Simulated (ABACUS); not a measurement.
## Band-structure run of ZnSe (part 1 of 2)

ZnSe (F-43m, 2 atoms in the cell), computed with Kohn-Sham DFT of a periodic cell, TM, SG15 ONCV 1.2 PBE, no spin polarisation (ABACUS 3.10.1).

The structure derives from an entry of the Crystallography Open Database. It belongs to a series of runs on one base structure; here: bands on the converged density.

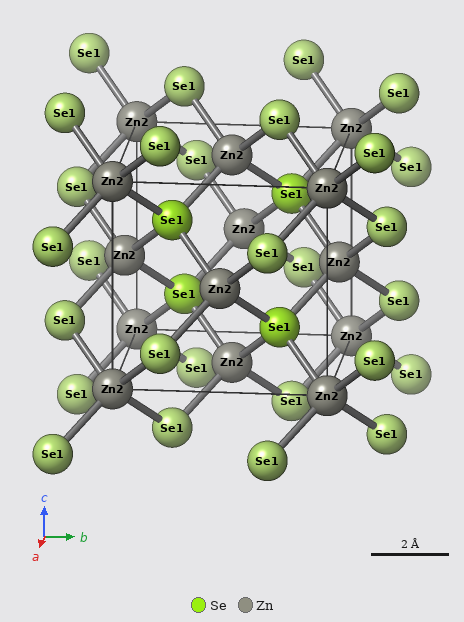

The input geometry (ball-and-stick view of the cell 4 times as large as that of the calculation, set on its symmetry axes, seen at an oblique angle; neighbours outside the cell are drawn fainter; atoms are numbered from 1 in the order of the input).

**Input file**
```
INPUT_PARAMETERS
suffix              ZnSe
calculation         nscf
basis_type          pw
pseudo_dir          ./
symmetry            -1
dft_functional      MGGA_X_TM+MGGA_C_TM
ecutwfc             101.0
pseudo_rcut         10
nspin               1
nbands              23
ks_solver           dav
smearing_method     fd
smearing_sigma      0.00367493
scf_thr             1e-08
scf_nmax            100
mixing_type         broyden
mixing_beta         0.7
mixing_tau          1
init_chg            file
pw_diag_thr         1e-07
out_band            1
kpar                4
```

**File STRU**
```
ATOMIC_SPECIES
Se 78.9710 Se_ONCV_PBE-1.2.upf
Zn 65.3800 Zn_ONCV_PBE-1.2.upf

LATTICE_CONSTANT
7.5732633804

LATTICE_VECTORS
0.0000000000 0.7071067812 0.7071067812
0.7071067812 0.0000000000 0.7071067812
0.7071067812 0.7071067812 0.0000000000

ATOMIC_POSITIONS
Cartesian

Se
0.0
1
1.0606601718 1.0606601718 1.0606601718 1 1 1

Zn
0.0
1
0.0000000000 0.0000000000 0.0000000000 1 1 1
```

**File KPT**
```
K_POINTS
12
Line
0.00000000 0.00000000 0.00000000 10 // G
0.50000000 0.00000000 0.50000000 10 // X
0.50000000 0.25000000 0.75000000 10 // W
0.37500000 0.37500000 0.75000000 10 // K
0.00000000 0.00000000 0.00000000 10 // G
0.50000000 0.50000000 0.50000000 10 // L
0.62500000 0.25000000 0.62500000 10 // U
0.50000000 0.25000000 0.75000000 10 // W
0.50000000 0.50000000 0.50000000 10 // L
0.37500000 0.37500000 0.75000000 1 // K
0.62500000 0.25000000 0.62500000 10 // U
0.50000000 0.00000000 0.50000000 1 // X
```

Launch command:
```bash
OMP_NUM_THREADS=1 mpirun -np 4 abacus > log
```

**What the program printed**
```
ABACUS v3.10.1

               Atomic-orbital Based Ab-initio Computation at UStc

 ------------------------------------------------------------------------------------

 READING GENERAL INFORMATION
                           global_out_dir = OUT.ZnSe/
                           global_in_card = INPUT
                               pseudo_dir = ./
                              orbital_dir =
                                    DSIZE = 4
                                    GSIZE = 1

 READING UNITCELL INFORMATION
                                    ntype = 2
                  lattice constant (Bohr) = 7.57326
              lattice constant (Angstrom) = 4.0076

 READING ATOM TYPE 1
                               atom label = Se
                      L=0, number of zeta = 1
                      L=1, number of zeta = 1
                      L=2, number of zeta = 1
             number of atom for this type = 1

 READING ATOM TYPE 2
                               atom label = Zn
                      L=0, number of zeta = 1
                      L=1, number of zeta = 1
                      L=2, number of zeta = 1
             number of atom for this type = 1

                        TOTAL ATOM NUMBER = 2
CARTESIAN COORDINATES ( UNIT =       7.573263380400 Bohr ).
    atom                   x                   y                   z     mag                  vx                  vy                  vz
tauc_Se1            1.0606601718        1.0606601718        1.0606601718  0.0000        0.0000000000        0.0000000000        0.0000000000
tauc_Zn1            0.0000000000        0.0000000000        0.0000000000  0.0000        0.0000000000        0.0000000000        0.0000000000

                          Volume (Bohr^3) = 307.138
                             Volume (A^3) = 45.5132

 Lattice vectors: (Cartesian coordinate: in unit of a_0)
                   +0           +0.707107           +0.707107
            +0.707107                  +0           +0.707107
            +0.707107           +0.707107                  +0
 Reciprocal vectors: (Cartesian coordinate: in unit of 2 pi/a_0)
            -0.707107           +0.707107           +0.707107
            +0.707107           -0.707107           +0.707107
            +0.707107           +0.707107           -0.707107
 The esolver type has been set to : ksdft_pw

                PAO radial cut off (Bohr) = 10

 Read in pseudopotential file is Se_ONCV_PBE-1.2.upf
                     pseudopotential type = NC
          exchange-correlation functional = PBE
                 nonlocal core correction = 0
                        valence electrons = 6
                                     lmax = 2
                           number of zeta = 0
                     number of projectors = 6
                           L of projector = 0
                           L of projector = 0
                           L of projector = 1
                           L of projector = 1
                           L of projector = 2
                           L of projector = 2
 XC functional updated to : MGGA_X_TM+MGGA_C_TM
          exchange-correlation functional = MGGA_X_TM+MGGA_C_TM
                PAO radial cut off (Bohr) = 10

 Read in pseudopotential file is Zn_ONCV_PBE-1.2.upf
                     pseudopotential type = NC
          exchange-correlation functional = PBE
                 nonlocal core correction = 0
                        valence electrons = 20
                                     lmax = 2
                           number of zeta = 0
                     number of projectors = 6
                           L of projector = 0
                           L of projector = 0
                           L of projector = 1
                           L of projector = 1
                           L of projector = 2
                           L of projector = 2
 XC functional updated to : MGGA_X_TM+MGGA_C_TM
          exchange-correlation functional = MGGA_X_TM+MGGA_C_TM
     initial pseudo atomic orbital number = 0

 SETUP THE ELECTRONS NUMBER
            electron number of element Se = 6
      total electron number of element Se = 6
            electron number of element Zn = 20
      total electron number of element Zn = 20
            AUTOSET number of electrons:  = 26
                           occupied bands = 13
                                   NBANDS = 23
                                   NLOCAL = 18

%%%%%%%%%%%%%%%%%%%%%%%%%%%%%%%%%%%%%%%%%%%%%%%%%%%%%%%%%%%%%%%%%%%%%%%%%%%%%%%%%%%%%%%%%%%%%%%%%%%%%%%%%%
 Warning: the number of valence electrons in pseudopotential > 12 for Zn: [Ar] 3d10 4s2
 Pseudopotentials with additional electrons can yield (more) accurate outcomes, but may be less efficient.
 If you're confident that your chosen pseudopotential is appropriate, you can safely ignore this warning.
%%%%%%%%%%%%%%%%%%%%%%%%%%%%%%%%%%%%%%%%%%%%%%%%%%%%%%%%%%%%%%%%%%%%%%%%%%%%%%%%%%%%%%%%%%%%%%%%%%%%%%%%%%

 SETUP THE PLANE WAVE BASIS
 energy cutoff for charge/potential (unit:Ry) = 404
            fft grid for charge/potential = [ 50, 50, 50 ]
                        fft grid division = [ 1, 1, 1 ]
        big fft grid for charge/potential = [ 50, 50, 50 ]
                                     nbxx = 125000
                                     nrxx = 125000

 SETUP PLANE WAVES FOR CHARGE/POTENTIAL
                    number of plane waves = 42087
                         number of sticks = 1597

 PARALLEL PW FOR CHARGE/POTENTIAL
     PROC   COLUMNS(POT)             PW
        1           1597          42087
 --------------- sum -------------------
        1           1597          42087
                            number of |g| = 394
                                  max |g| = 586
                                  min |g| = 0

----------- Double Check Mixing Parameters Begin ------------
mixing_type: broyden
mixing_beta: 0.7
mixing_gg0: 1
mixing_gg0_min: 0.1
mixing_ndim: 8
----------- Double Check Mixing Parameters End ------------

 SETUP K-POINTS
                                    nspin = 1
                                   nkstot = 102
K-POINTS DIRECT COORDINATES
 KPOINTS    DIRECT_X    DIRECT_Y    DIRECT_Z  WEIGHT
       1  0.00000000  0.00000000  0.00000000  1.0000
       2  0.05000000  0.00000000  0.05000000  1.0000
       3  0.10000000  0.00000000  0.10000000  1.0000
       4  0.15000000  0.00000000  0.15000000  1.0000
       5  0.20000000  0.00000000  0.20000000  1.0000
       6  0.25000000  0.00000000  0.25000000  1.0000
       7  0.30000000  0.00000000  0.30000000  1.0000
       8  0.35000000  0.00000000  0.35000000  1.0000
       9  0.40000000  0.00000000  0.40000000  1.0000
      10  0.45000000  0.00000000  0.45000000  1.0000
      11  0.50000000  0.00000000  0.50000000  1.0000
      12  0.50000000  0.02500000  0.52500000  1.0000
      13  0.50000000  0.05000000  0.55000000  1.0000
      14  0.50000000  0.07500000  0.57500000  1.0000
      15  0.50000000  0.10000000  0.60000000  1.0000
      16  0.50000000  0.12500000  0.62500000  1.0000
      17  0.50000000  0.15000000  0.65000000  1.0000
      18  0.50000000  0.17500000  0.67500000  1.0000
      19  0.50000000  0.20000000  0.70000000  1.0000
      20  0.50000000  0.22500000  0.72500000  1.0000
      21  0.50000000  0.25000000  0.75000000  1.0000
      22  0.48750000  0.26250000  0.75000000  1.0000
      23  0.47500000  0.27500000  0.75000000  1.0000
      24  0.46250000  0.28750000  0.75000000  1.0000
      25  0.45000000  0.30000000  0.75000000  1.0000
      26  0.43750000  0.31250000  0.75000000  1.0000
      27  0.42500000  0.32500000  0.75000000  1.0000
      28  0.41250000  0.33750000  0.75000000  1.0000
      29  0.40000000  0.35000000  0.75000000  1.0000
      30  0.38750000  0.36250000  0.75000000  1.0000
[... 72 further k points ...]

           k-point number in this process = 26
       minimum distributed K point number = 25

[... K-POINTS CARTESIAN COORDINATES: 26 rows ...]

[... K-POINTS DIRECT COORDINATES: 26 rows ...]

 SETUP PLANE WAVES FOR WAVE FUNCTIONS
     energy cutoff for wavefunc (unit:Ry) = 101
              fft grid for wave functions = [ 50, 50, 50 ]
                    number of plane waves = 6375
                         number of sticks = 451

 PARALLEL PW FOR WAVE FUNCTIONS
     PROC   COLUMNS(POT)             PW
        1            451           6375
 --------------- sum -------------------
        1            451           6375

 SETUP NONLOCAL PSEUDOPOTENTIALS IN PLANE WAVE BASIS
 Se non-local projectors:
 projector 1 L=0
 projector 2 L=0
 projector 3 L=1
 projector 4 L=1
 projector 5 L=2
 projector 6 L=2
 Zn non-local projectors:
 projector 1 L=0
 projector 2 L=0
 projector 3 L=1
 projector 4 L=1
 projector 5 L=2
 projector 6 L=2
      TOTAL NUMBER OF NONLOCAL PROJECTORS = 36

 Init Non-Local PseudoPotential table :
 Init Non-Local-Pseudopotential done.

                                     npwx = 5297

 -------------------------------------------
 NONSELF-CONSISTENT
 -------------------------------------------
                                 init_chg = file
 try to read charge from file
 Read in the charge density: OUT.ZnSe//ZnSe-CHARGE-DENSITY.restart
 try to read kinetic energy density from file
 Read in the kinetic energy density: OUT.ZnSe//ZnSe-TAU-DENSITY.restart

 PW ALGORITHM --------------- ION=   1  ELEC=   1--------------------------------

 k(1/102) Iter steps (avg)=11 threshold=1e-07
 k(2/102) Iter steps (avg)=14 threshold=1e-07
 k(3/102) Iter steps (avg)=13 threshold=1e-07

 k(4/102) Iter steps (avg)=12 threshold=1e-07

 k(5/102) Iter steps (avg)=11 threshold=1e-07
```

The ABACUS run behind this: 2 atoms in its input, one SCF iteration.
